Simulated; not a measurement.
**SiNF+ (doublet): one geometry, many settings**

Aim: run SiNF+ (doublet) at one geometry under a spread of methods and options, and see what each costs and gives.

Computed with an electronic-structure code, Gaussian basis. Level: the settings change from run to run.

18 further runs of the same task are left out: 2 for a known fault of the program, 6 that didn't finish, 10 set aside as unsound or not needed.

### 1 The system

The geometry is a PBE0/def2-TZVP stationary point (not a proven minimum) of the parent state, kept for this charge and spin.

3 atoms, charge 1, spin multiplicity 2.

Atoms are counted from 1 here; the program's logs count them from 0.

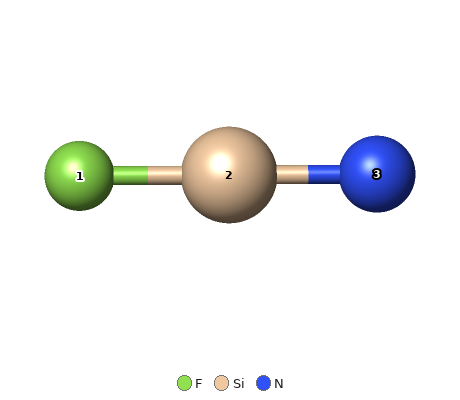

The structure; fluorine green, silicon light orange, nitrogen blue; atoms are numbered from 1 in the order of the file.

As a file:

```
F     0.00000    0.00000    1.56980
Si    0.00000    0.00000   -0.00620
N     0.00000    0.00000   -1.56360
```

### 2 CASSCF(1,4)/cc-pVDZ

The input, in.yaml:

```yaml
crystal:
  periodic: [false, false, false]
  atoms:
    - {symbol: F, position_ang: [0.000000, 0.000000, 1.569800]}
    - {symbol: Si, position_ang: [0.000000, 0.000000, -0.006200]}
    - {symbol: N, position_ang: [0.000000, 0.000000, -1.563600]}
basis:
  gaussian: {orbitals: cc-pVDZ, point_charges: [{charge: 1.00, position_ang: [4.282, 0.609, 0.694]}]}
total_charge: 1
magnetization: {spin_polarized: false, initial_magnetization: 1}
correlation: {active_space: {window: {electrons: 1, orbitals: 4}, states: [{multiplicity: 2, weights: [1, 0.5, 0.5, 1]}], root: 0}}
output: {forces: true}
```

Command:

```console
> dft run in.yaml --threads 1 --pin off --events-out ev --progress --plain --max-ram 2393MiB
```

The program printed:

```text
Functional definition: HF
  name "HF"
  cite "Fock, Z. Phys. 61, 126 (1930) doi:10.1007/BF01340294"
  parent pbe
  exchange = exact_x
  correlation = 0
806 factors; integrals over basis functions are off by at most 1.1e-7 eV
mean field evaluation 1: about -12029.0240 eV, gradient 5.3e1 eV
mean field evaluation 2: about -12029.1049 eV, gradient 5.3e1 eV
mean field evaluation 4: about -12034.2068 eV, gradient 3.5e0 eV
mean field evaluation 8: about -12034.2749 eV, gradient 7.3e-1 eV
mean field evaluation 16: about -12034.2850 eV, gradient 1.2e-4 eV
mean field evaluation 32: about -12034.2842 eV, gradient 1.6e-1 eV
mean field -12034.28503007 eV, -442.2518177238 hartree, gradient 2.1e-6 eV, S^2 0.750000; 5 other end points of the search recorded, 0 dependent functions left out
reference -12034.28503007 eV, -442.2518177238 hartree; 15, 14 occupied and 31, 32 virtual orbitals, 806 factors
state -12033.79269720 eV, -442.2337248245 hartree
state -12030.59200570 eV, -442.1161015813 hartree
state -12027.68449799 eV, -442.0092526438 hartree
state -12026.69714886 eV, -441.9729682326 hartree
the calculation of the forces begins
Total energy: -12033.79269720 eV, -442.2337248245 hartree
Atom 0 at     0.000000     0.000000     1.569800 Å, force     0.162460     0.023106    -1.147126 eV/Å
Atom 1 at     0.000000     0.000000    -0.006200 Å, force    -1.179048    -0.167688     3.929343 eV/Å
Atom 2 at     0.000000     0.000000    -1.563600 Å, force     0.259920     0.036967    -2.871207 eV/Å
Dipole moment:    -0.125361    -0.017829     0.068301 e Å
```

Run time: 2 s. Hardware: 1 thread of Arm Neoverse V1, shared host.

From the report: 4 determinants; active occupations (of the averaged states) 0.33, 0.33, 0.17, 0.17.

### 3 NEVPT4(SD)(5,7)/6-31G

The input, in.yaml:

```yaml
crystal:
  periodic: [false, false, false]
  atoms:
    - {symbol: F, position_ang: [0.000000, 0.000000, 1.569800]}
    - {symbol: Si, position_ang: [0.000000, 0.000000, -0.006200]}
    - {symbol: N, position_ang: [0.000000, 0.000000, -1.563600]}
basis:
  gaussian: {orbitals: 6-31G}
total_charge: 1
magnetization: {spin_polarized: false, initial_magnetization: 1}
correlation: {method: fic_nevpt4_sd, electrons: outside_noble_gas, active_space: {window: {electrons: 5, orbitals: 7}}}
```

Launched as before.

The program printed:

```text
Functional definition: HF
  name "HF"
  cite "Fock, Z. Phys. 61, 126 (1930) doi:10.1007/BF01340294"
  parent pbe
  exchange = exact_x
  correlation = 0
347 factors; integrals over basis functions are off by at most 1.0e-4 eV
mean field evaluation 1: about -12028.0950 eV, gradient 5.4e1 eV
mean field evaluation 2: about -12028.1894 eV, gradient 5.3e1 eV
mean field evaluation 4: about -12033.5994 eV, gradient 5.3e0 eV
mean field evaluation 8: about -12033.7327 eV, gradient 8.5e-1 eV
mean field evaluation 16: about -12033.7422 eV, gradient 2.6e-6 eV
mean field evaluation 32: about -12033.6592 eV, gradient 3.2e0 eV
mean field -12033.74215726 eV, -442.2318675159 hartree, gradient 2.6e-6 eV, S^2 0.750000; 4 other end points of the search recorded, 0 dependent functions left out
reference -12033.74215726 eV, -442.2318675159 hartree; 15, 14 occupied and 16, 17 virtual orbitals, 347 factors
state -12036.64116602 eV, -442.3384041229 hartree
state -12036.64116602 eV, -442.3384041229 hartree; corrected -12041.72380747 eV, -442.5251877511 hartree
Total energy: -12041.72380747 eV, -442.5251877511 hartree
```

Run time: 4.5 s. Hardware: 1 thread of Arm Neoverse V1, shared host.

From the report: 365 determinants; active occupations 1.93, 1.91, 0.98, 0.09, 0.07, 0.03, 0.00.

### 4 CASSCF(5,4)/cc-pVDZ

The input, in.yaml:

```yaml
crystal:
  periodic: [false, false, false]
  atoms:
    - {symbol: F, position_ang: [0.000000, 0.000000, 1.569800]}
    - {symbol: Si, position_ang: [0.000000, 0.000000, -0.006200]}
    - {symbol: N, position_ang: [0.000000, 0.000000, -1.563600]}
basis:
  gaussian: {orbitals: cc-pVDZ, fitting: {mean_field: def2-universal-jkfit}}
total_charge: 1
magnetization: {spin_polarized: false, initial_magnetization: 1}
hamiltonian: {pseudopotentials: {relativity: scalar}}
correlation: {active_space: {window: {electrons: 5, orbitals: 4}}}
scf: {lower_state_search: off}
output: {forces: true}
```

Same command.

The program printed (excerpt; [...] marks lines left out):

```text
Functional definition: HF
  name "HF"
  cite "Fock, Z. Phys. 61, 126 (1930) doi:10.1007/BF01340294"
  parent pbe
[...]
282 factors; integrals over basis functions are off by at most 1.9e-1 eV
[...]
mean field -12055.32546677 eV, -443.0250395107 hartree, gradient 1.7e-6 eV, S^2 0.750000; 0 other end points of the search recorded, 0 dependent functions left out
reference -12055.32546677 eV, -443.0250395107 hartree; 15, 14 occupied and 31, 32 virtual orbitals, 282 factors
state -12056.19714432 eV, -443.0570730699 hartree
[...]
WARN: the results are in doubt because the forces break the atoms' symmetry
Total energy: -12056.19714432 eV, -443.0570730699 hartree
Relativity: scalar
Atom 0 at     0.000000     0.000000     1.569800 Å, force     0.546001     0.000000    -0.836446 eV/Å
Atom 1 at     0.000000     0.000000    -0.006200 Å, force    -1.098523    -0.000000     5.441545 eV/Å
Atom 2 at     0.000000     0.000000    -1.563600 Å, force     0.552522     0.000000    -4.605099 eV/Å
Dipole moment:     0.136227     0.000000    -0.003908 e Å
In doubt: the forces break the atoms' symmetry
Checks for a lower state left out: stability, starts, cluster_reference, orbital_swaps, neighbouring_geometries, increment
```

Wall time 0.48 s (1 thread of Arm Neoverse V1, shared host).

From the report: 24 determinants; active occupations 2.00, 1.91, 1.00, 0.09. The program marks this result as in doubt; its last lines say why.

### 5 CCSD(T) on ROHF/def2-mTZVP

The input, in.yaml:

```yaml
crystal:
  periodic: [false, false, false]
  atoms:
    - {symbol: F, position_ang: [0.000000, 0.000000, 1.569800]}
    - {symbol: Si, position_ang: [0.000000, 0.000000, -0.006200]}
    - {symbol: N, position_ang: [0.000000, 0.000000, -1.563600]}
basis:
  gaussian: {orbitals: def2-mTZVP}
total_charge: 1
magnetization: {spin_polarized: false, initial_magnetization: 1}
correlation: {method: ccsd_t, electrons: valence}
scf: {lower_state_search: light}
```

The command is unchanged.

The program printed (excerpt; [...] marks lines left out):

```text
Functional definition: HF
  name "HF"
  cite "Fock, Z. Phys. 61, 126 (1930) doi:10.1007/BF01340294"
  parent pbe
[...]
482 factors; integrals over basis functions are off by at most 1.0e-3 eV
[...]
mean field -12039.40117426 eV, -442.4398325548 hartree, gradient 1.0e-6 eV, S^2 0.750000; 5 other end points of the search recorded, 0 dependent functions left out
[...]
determinant -12039.40117426 eV, -442.4398325548 hartree, with singles and doubles -12051.10142300 eV, -442.8698087652 hartree
determinant -12037.73340884 eV, -442.3785433060 hartree, with singles and doubles -12049.53508649 eV, -442.8122469601 hartree
determinant -12035.97555857 eV, -442.3139435003 hartree, with singles and doubles -12047.11022646 eV, -442.7231349979 hartree
7 core orbitals not correlated: weight in the atoms' cores, before any rotation towards them, 1.000 or more for the frozen orbitals, at most 0.000 for the correlated occupied ones
reference -12039.40117426 eV, -442.4398325548 hartree; 8, 7 occupied and 45, 46 virtual orbitals, 482 factors
second order -11.40659922 eV of doubles, -0.05381312 eV of singles
cycle   1  -11.70247778 eV  change   -2.2e-3 eV  update   2.1e-3
[...]
cycle   9  -11.70471716 eV  change    1.5e-5 eV  update   7.5e-6
perturbative correction -0.51732452 eV, -0.0190113256 hartree
Total energy: -12051.62321594 eV, -442.8889843023 hartree
```

Run time: 7.5 s. Hardware: 1 thread of Arm Neoverse V1, shared host.

From the report: correlation -12.2220 eV; T1 0.029; largest double amplitude 0.08.

### 6 CISD/cc-pVDZ

Changes to in.yaml since step 5:

```diff
@@ -7,6 +7,6 @@
 basis:
-  gaussian: {orbitals: def2-mTZVP}
+  gaussian: {orbitals: cc-pVDZ}
 total_charge: 1
 magnetization: {spin_polarized: false, initial_magnetization: 1}
-correlation: {method: ccsd_t, electrons: valence}
-scf: {lower_state_search: light}
+correlation: {active_space: {ras: {orbitals: [7, 1, 31], electrons: 15, max_holes: 2, max_particles: 2}, fixed_orbitals: true}}
+output: {forces: true}
```

Same command.

The program printed (excerpt; [...] marks lines left out):

```text
Functional definition: HF
  name "HF"
  cite "Fock, Z. Phys. 61, 126 (1930) doi:10.1007/BF01340294"
  parent pbe
[...]
450 factors; integrals over basis functions are off by at most 7.2e-4 eV
[...]
mean field -12037.61056203 eV, -442.3740287691 hartree, gradient 2.1e-6 eV, S^2 0.750000; 2 other end points of the search recorded, 0 dependent functions left out
reference -12037.61056203 eV, -442.3740287691 hartree; 15, 14 occupied and 31, 32 virtual orbitals, 450 factors
state -12047.90201338 eV, -442.7522326304 hartree
[...]
Total energy: -12047.90201338 eV, -442.7522326304 hartree
Atom 0 at     0.000000     0.000000     1.569800 Å, force     0.000000     0.000000    -0.112810 eV/Å
Atom 1 at     0.000000     0.000000    -0.006200 Å, force     0.000000    -0.000000     4.669888 eV/Å
Atom 2 at     0.000000     0.000000    -1.563600 Å, force    -0.000000    -0.000000    -4.557078 eV/Å
Dipole moment:     0.000000    -0.000000     0.059512 e Å
```

Wall time 11 s (1 thread of Arm Neoverse V1, shared host).

From the report: 32,475 determinants.

### 7 The runs in one table

 † marks a result that the program doubts.

```tsv
level	correlated	functions	energy (eV)	time
CASSCF(1,4)/cc-pVDZ (lowest root of an average, beside a point charge)		46	-12033.7927	2 s
NEVPT4(SD)(5,7)/6-31G	outside noble gas	31	-12041.7238	4.5 s
CASSCF(5,4)/cc-pVDZ (relativity set) †		46	-12056.1971	0.48 s
CCSD(T) on ROHF/def2-mTZVP	valence	60	-12051.6232	7.5 s
CISD/cc-pVDZ	valence	46	-12047.9020	11 s
```

### 8 Outcome

| quantity | value |
| --- | --- |
| runs | 5 |
| quickest | CASSCF(5,4)/cc-pVDZ (relativity set) †, 0.48 s |
| slowest | CISD/cc-pVDZ, 11 s |

In words: Total energies in different bases, with other cores or another treatment of relativity can't be set against each other. CISD/cc-pVDZ took 22 times as long as CASSCF(5,4)/cc-pVDZ (relativity set) †; the jobs differ in more than the method.
